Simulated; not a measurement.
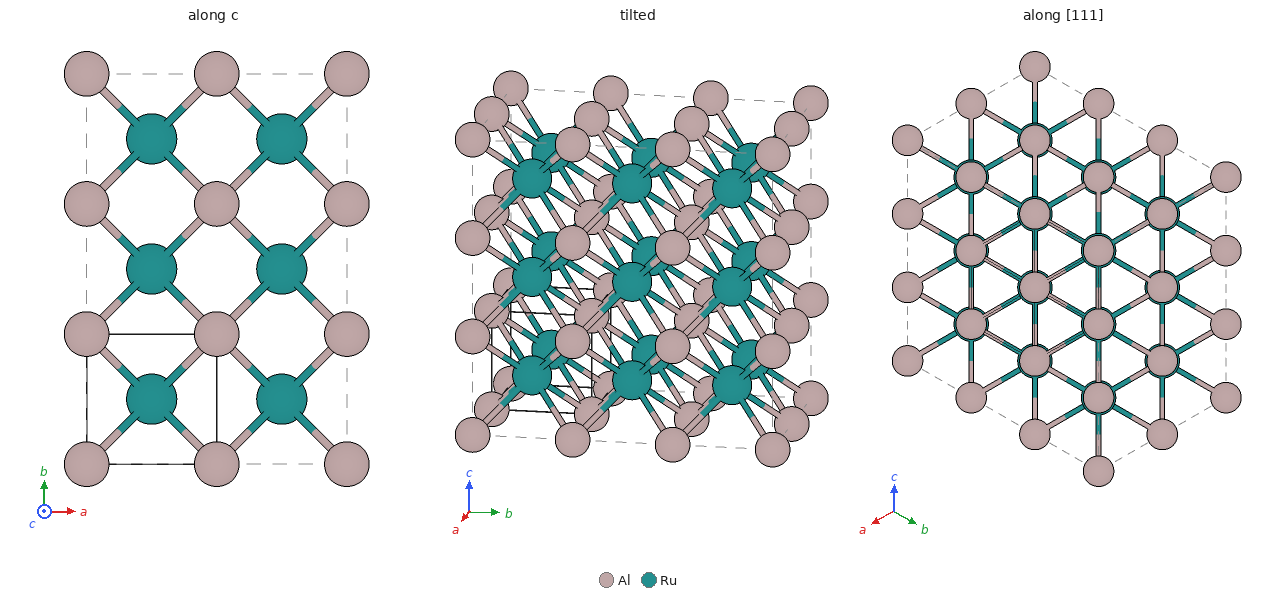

View along the c axis, slightly off an axis and along [111], drawn as a ball-and-stick model. The solid frame is a single conventional unit cell within a 2×3×3 block.

Explain the picture.

This is AlRu. Space group: Pm-3m (No. 221). Lattice: primitive cubic. Type of structure: caesium chloride (CsCl, B2) type. In the cell are 1 Al, 1 Ru, which makes 1 formula unit. Al is surrounded by eight Ru in a cubic arrangement. Ru sits among eight Al in a cubic arrangement. Not all metal-metal contacts are counted. The bonds build a three-dimensional framework.

The structure was taken from a structure as deposited in the Crystallography Open Database. The cell was then strained or its atoms displaced on purpose. The atoms were relaxed in a fixed cell with the program, DFT, PBE, plane-wave PAW, scalar-relativistic, frozen cores.

At this level of theory the cell isn't at rest (stretched, at -8 GPa), so its distances can differ from those at equilibrium, the more so the softer the solid.

Time and hardware: the run behind this (2 atoms in its input) took 24 s of wall time on one thread of Intel Xeon at 2.5 GHz (Skylake/Cascade Lake), with a peak memory of 0.39 GiB. The host was shared with other jobs. The program was a development build.
